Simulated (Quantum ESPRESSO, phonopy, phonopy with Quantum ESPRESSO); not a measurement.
# BeS (F-43m): phonons against volume, part 8 of 8

Wanted: mode Grüneisen parameters of BeS and a free-energy fit over volumes.

Measurements to reproduce:
- heat capacity C_P per formula unit 34.2 J/mol/K and bulk modulus 105 GPa near room temperature (given in “High-Throughput Prediction of Finite-Temperature Properties using the Quasi-Harmonic Approximation”, 2016, arXiv:1603.06924)

Quantum ESPRESSO 7.5; DFT PBE, scalar-relativistic, plane waves, GBRV ultrasoft pseudopotentials.

So far. Step 25 (Ground state at this cell, V/V0 1.05): The run ends at a pressure of -4.13 GPa. Step 26 (Born charges and dielectric tensor): The Born charges sum to zero within 0.0031 e; the rest is removed before use. Acoustic frequencies in this log differ from zero by the error of the sum rule, which ph.x does not impose.

The database entry behind the starting cell differs from later determinations by our own check (0.1 to 0.3 % short, probably kX units), so it need not match the best structure at ambient conditions.

### Step 27. A displaced supercell

One atom (for the harmonic constants) or a pair of atoms (for the cubic ones) is moved by a few hundredths of an ångström; the forces on all atoms give a column of force constants. The threshold is tight because the forces are small.

System of this step: BeS. The structure is monoclinic, space group Cm (No. 8). The conventional cell has a = 12.142 Å, b = 7.010 Å, c = 7.010 Å, α = 90.00°, β = 125.26°, γ = 90.00°. Be has 4 S at 2.13 to 2.16 Å nearest. Be has 4 S at 2.15 Å nearest. Nearest to Be lie 4 S at 2.15 Å. Nearest to Be lie 4 S at 2.15 Å. Farther neighbours and most contacts between anions are not listed.

Contents of disp-00001.in:

```
 &control
    calculation='scf',
    prefix='x',
    outdir='./tmp',
    pseudo_dir='./pseudo',
    tprnfor=.true.,
    disk_io='none',
 /
 &system
    ibrav=0,
    nat=16,
    ntyp=2,
    ecutwfc=45.0,
    ecutrho=270.0,
    occupations='fixed',
    nbnd=42,
 /
 &electrons
    conv_thr=1.0d-11,
    mixing_beta=0.7,
    electron_maxstep=100,
 /
ATOMIC_SPECIES
 Be      9.0122  Be.upf
 S      32.0600  S.upf
CELL_PARAMETERS angstrom
     0.000000000    4.957060354    4.957060354
     4.957060354    0.000000000    4.957060354
     4.957060354    4.957060354    0.000000000
ATOMIC_POSITIONS crystal
 Be     0.002852928   0.000000000   0.000000000
 Be     0.500000000   0.000000000   0.000000000
 Be     0.000000000   0.500000000   0.000000000
 Be     0.500000000   0.500000000   0.000000000
 Be     0.000000000   0.000000000   0.500000000
 Be     0.500000000   0.000000000   0.500000000
 Be     0.000000000   0.500000000   0.500000000
 Be     0.500000000   0.500000000   0.500000000
 S      0.125000000   0.125000000   0.125000000
 S      0.625000000   0.125000000   0.125000000
 S      0.125000000   0.625000000   0.125000000
 S      0.625000000   0.625000000   0.125000000
 S      0.125000000   0.125000000   0.625000000
 S      0.625000000   0.125000000   0.625000000
 S      0.125000000   0.625000000   0.625000000
 S      0.625000000   0.625000000   0.625000000
K_POINTS automatic
 3 3 3 0 0 0
```

Launch:

```
OMP_NUM_THREADS=1 mpirun -n 2 pw.x -nk 2 -in disp-00001.in > disp-00001.out
```

The program printed:

```text
[banner, memory and clock lines left out]
Program PWSCF v.7.5

     Message from routine setup:
     using ibrav=0 with symmetry is DISCOURAGED, use correct ibrav instead

     G-vector sticks info

     bravais-lattice index     =            0
     lattice parameter (alat)  =      13.2476  a.u.
     unit-cell volume          =    1643.9902 (a.u.)^3
     number of atoms/cell      =           16
     number of atomic types    =            2
     number of electrons       =        80.00
[...]
atom    1 type  1   force =    -0.00018032   -0.00438282   -0.00438282
     atom    2 type  1   force =     0.00000376    0.00077740    0.00077740
     atom    3 type  1   force =     0.00037942   -0.00054994    0.00040015
[...]
atom   15 type  2   force =    -0.00001304   -0.00000575   -0.00000575
     atom   16 type  2   force =     0.00001283   -0.00000564   -0.00000564

     Total force =     0.007313     Total SCF correction =     0.000001
     Message from routine punch:
     Nothing written, as per user request (disk_io='none')
[key lines of the parts left out:]
!    total energy              =    -420.00375035 Ry
convergence has been achieved in  15 iterations
```

The job ended after 1.8 min (2 MPI ranks of Arm Neoverse V1, shared host; 3.5 min of CPU time).

### Step 28. Phonons, V/V0 1.05

This step: DFT PBE, scalar-relativistic, plane waves, GBRV ultrasoft pseudopotentials (phonopy with Quantum ESPRESSO 4.10.0 / 7.5).

It took 1.8 min on 4 threads.

Phonopy, LO-TO term from ph.x's tensors. Phonon branches along the path, in cm⁻¹:

```
    point  branch 1  branch 2  branch 3  branch 4  branch 5  branch 6
        Γ         0         0         0       519       519       628
        X       235       235       349       452       452       620
        U       218       287       325       466       486       575
jump to K       218       287       325       466       486       575
        Γ         0         0         0       519       519       628
        L       166       166       350       494       494       572
        W       261       268       318       458       527       541
        X       235       235       349       452       452       620
```

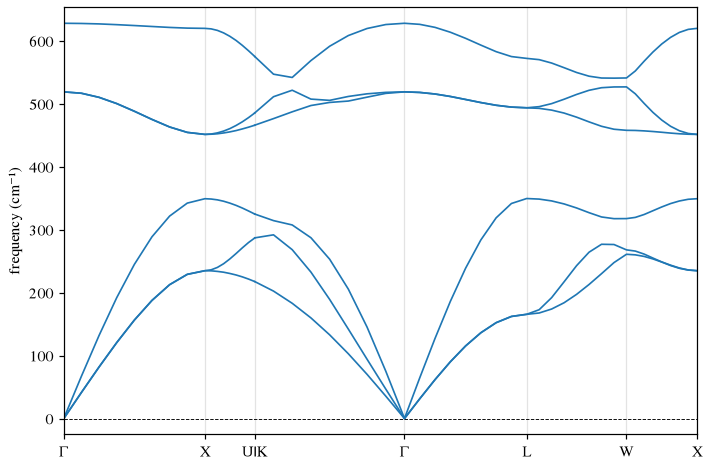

Phonon branches along the path.

No mode is imaginary beyond numerical noise along the path. The highest zone-centre mode (no LO–TO term) moved by -7.1 % for a volume change of +5.0 %.

The time given is that of the 2 pw.x runs on displaced cells behind this step.

### Step 29. How the modes move with volume

This step: DFT PBE, scalar-relativistic, plane waves, GBRV ultrasoft pseudopotentials (phonopy 4.10.0).

Numbers from this step:

- share of modes with a negative Grüneisen parameter: 0.179

Mean Grüneisen, by row:

```csv
T (K),heat-capacity-weighted mean,root mean square
50,0.056,0.314
100,0.262,0.573
200,0.649,0.953
300,0.794,1.067
500,0.879,1.127
800,0.909,1.148
```

Mean mode Grueneisen parameter against wavenumber:

```
wavenumber (cm⁻¹)  mean mode Grueneisen parameter
               11                               -
               77                         0.00349
              143                          0.0307
              230                           0.149
              296                           0.723
              362                           0.995
              428                               -
              516                            1.84
              582                            1.33
              648                               1
```

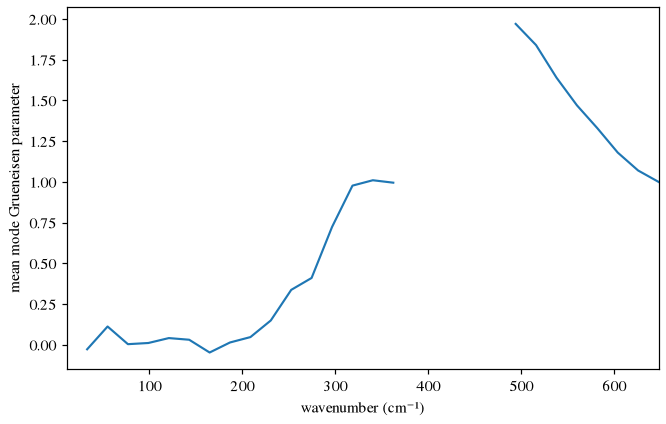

Mean mode Grueneisen parameter against wavenumber.

Volume series, by row:

```csv
V/V0,V (Å³/atom),pressure (GPa),E - E0 (meV/atom),gap (eV),zero-point energy (meV/atom),lowest on the path (cm⁻¹),highest at Gamma without the LO-TO term (cm⁻¹)
0.97,14.07,3.008,4.065,3.082,76.97,0,584.1
0.985,14.28,1.453,1.014,3.116,75.61,0,571.2
1,14.5,0.006,0,3.149,74.28,0,558.7
1.015,14.72,-1.341,0.884,3.181,72.98,0,546.5
1.03,14.94,-2.593,3.529,3.211,71.7,0,534.5
1.05,15.23,-4.13,9.595,3.249,70.05,0,519.1
```

Table of optical frequency at Gamma without the LO-TO term, mode 4 by V/V0:

```csv
V/V0,"optical frequency at Gamma without the LO-TO term, mode 4 (cm⁻¹)"
0.9700,584
0.9850,571
1.0000,559
1.0150,546
1.0300,535
1.0500,519
```

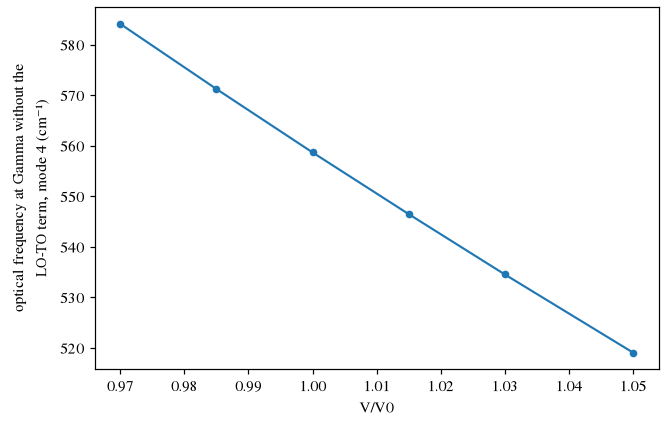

Optical frequency at Gamma without the LO-TO term, mode 4, plotted against V/V0.

Grüneisen at points, by row:

```csv
point,branch,frequency (cm⁻¹),mode Grüneisen parameter
Γ,4,558.7,1.48
Γ,6,658.2,0.96
X,1,233.2,-0.2
X,3,368,1.06
X,4,500,2
X,6,650,0.97
U,1,216,-0.2
U,2,290.5,0.18
U,3,342.9,1.1
U,4,513,1.89
U,5,527.8,1.66
U,6,609.3,1.18
K,1,216,-0.2
K,2,290.5,0.18
K,3,342.9,1.1
K,4,513,1.89
K,5,527.8,1.66
K,6,609.3,1.18
L,1,164.3,-0.21
L,3,367.5,0.97
L,4,537.5,1.69
L,6,603.7,1.11
W,1,264.1,0.17
W,2,268.6,0.01
W,3,336.1,1.14
W,4,506.3,1.97
W,5,560.8,1.26
W,6,581.7,1.47
```

### Step 30. Free-energy fit

Numbers from this step:

- volume expansion coefficient at 300 K: 19.04 1e-6/K
- isothermal bulk modulus at 300 K: 89.07 GPa
- C_P at 300 K: 18.42 J/mol-atom/K
- Grüneisen parameter at 300 K: 0.818

The energy (each curve on its own zero) by volume; values in meV/atom:

```csv
volume (Å³/atom),static,F at 0 K,F at 300 K,F at 900 K
14.066,4.06,7.44,8.12,12.8
14.283,1.01,3.03,3.46,6.37
14.501,0,0.68,0.85,1.93
14.718,0.88,0.27,0.17,-0.61
14.936,3.53,1.64,1.25,-1.42
15.226,9.59,6.04,5.24,-0.01
```

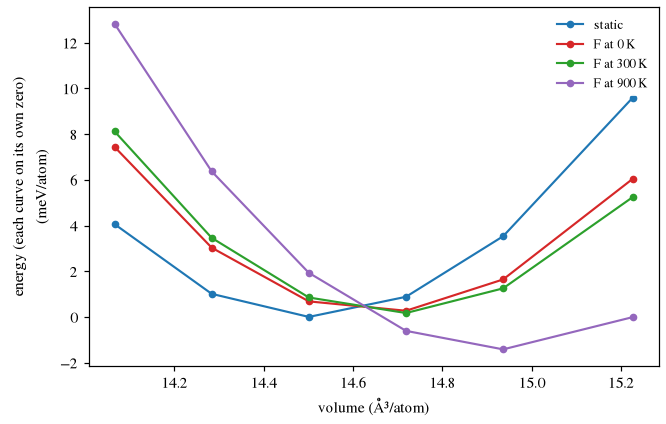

Energy (each curve on its own zero) against volume.

Phonopy-qha, vinet fit of F(V) at each temperature; no electronic free energy. Qha vinet, by row:

```csv
T (K),fitted volume (Å³/atom),alpha_V (1e-6/K),B_T (GPa),C_P (J/mol-atom/K),Grueneisen
100,14.66,2.21,90.58,5.702,0.3079
150,14.66,6.62,90.37,10.03,0.5254
200,14.67,11.58,90.02,13.65,0.6746
250,14.68,15.79,89.57,16.41,0.764
300,14.69,19.04,89.07,18.42,0.8184
350,14.71,21.51,88.53,19.89,0.8535
400,14.72,23.4,87.96,20.97,0.8775
450,14.74,24.88,87.37,21.79,0.8948
500,14.76,26.07,86.77,22.42,0.9079
550,14.78,27.06,86.16,22.91,0.9182
600,14.8,27.9,85.54,23.31,0.9267
650,14.82,28.63,84.9,23.64,0.9338
700,14.84,29.29,84.26,23.92,0.9401
750,14.86,29.88,83.61,24.15,0.9456
800,14.89,30.43,82.95,24.36,0.9507
850,14.91,30.95,82.28,24.54,0.9554
```

The volume expansion coefficient, phonopy-qha, Vinet by temperature:

| temperature (K) | volume expansion coefficient, phonopy-qha, Vinet (1e-6/K) |
| --- | --- |
| 100 | 2.21 |
| 200 | 11.6 |
| 300 | 19.0 |
| 400 | 23.4 |
| 500 | 26.1 |
| 600 | 27.9 |
| 700 | 29.3 |
| 800 | 30.4 |

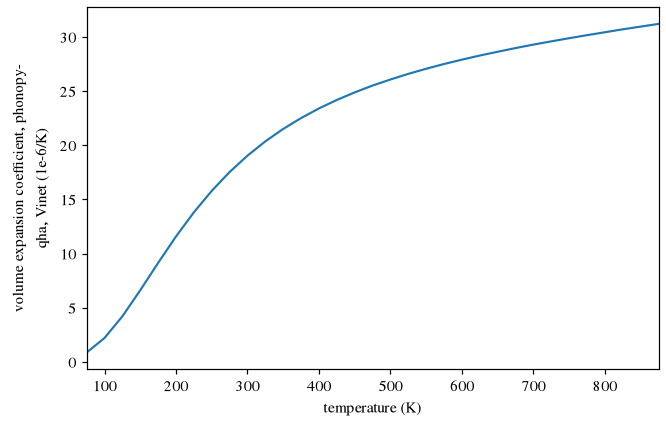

Volume expansion coefficient, phonopy-qha, Vinet against temperature.

The fit gives a volume expansion of 19.0 × 10⁻⁶/K at 300 K.

### Step 31. What came out

| Quantity | Value |
| --- | --- |
| volume expansion coefficient at 300 K | 19.04 1e-6/K |
| isothermal bulk modulus at 300 K | 89.07 GPa |
| C_P at 300 K | 18.42 J/mol-atom/K |
| Grüneisen parameter at 300 K | 0.818 |
| mean mode Grüneisen parameter at 300 K | 0.794 |

In words: Near room temperature BeS expands by 19.0 × 10⁻⁶/K in volume by PBE, with C_P = 18.4 J/(mol K) per mole of atoms and B_T = 89.1 GPa. The q-mesh is coarse, and the expansion can converge slowly with it. C_P at room temperature is 74 % of the classical 3R an atom, so the stiffest modes are still partly frozen out. A measured bulk modulus near room temperature is 105 GPa (arXiv:1603.06924); the calculated 89.1 GPa differs by -15 %. The table does not say whether its value is isothermal or adiabatic. A measured heat capacity per formula unit near room temperature is 34.2 J/mol/K (arXiv:1603.06924); the calculated 36.8 J/mol/K differs by +8 %. The heat-capacity-weighted Grüneisen parameter goes from 0.056 at 50 K to 0.909 at 800 K; 18 % of the modes stiffen on expansion. Weighting γ by the density of states and each mode's heat capacity at 300 K, modes below 220 cm⁻¹ give about 1 % of the sum of γC that drives the expansion, those up to 440 cm⁻¹ 25 % and the rest 74 %. Among the labelled points γ is largest for branch 4 at X (500 cm⁻¹, 2) and most negative for branch 1 at L (164 cm⁻¹, -0.21). The supercell is small: only its own wavevectors are exact, and branches between them are interpolated and can be misplaced.

[Logs are printed without paths, hosts, clocks, repeated set-up lines and the standing remarks that a program may print on its own settings, such as how far it seeks lower states.]

[Hosts, paths, dates, database ids (printed as entryN), source tags and the programs' standing remarks are cut or masked in the printed files.]

[A step with changed settings may run another functional than the one named; its input shows which.]

[Of the runs on displaced cells, only some may be shown.]
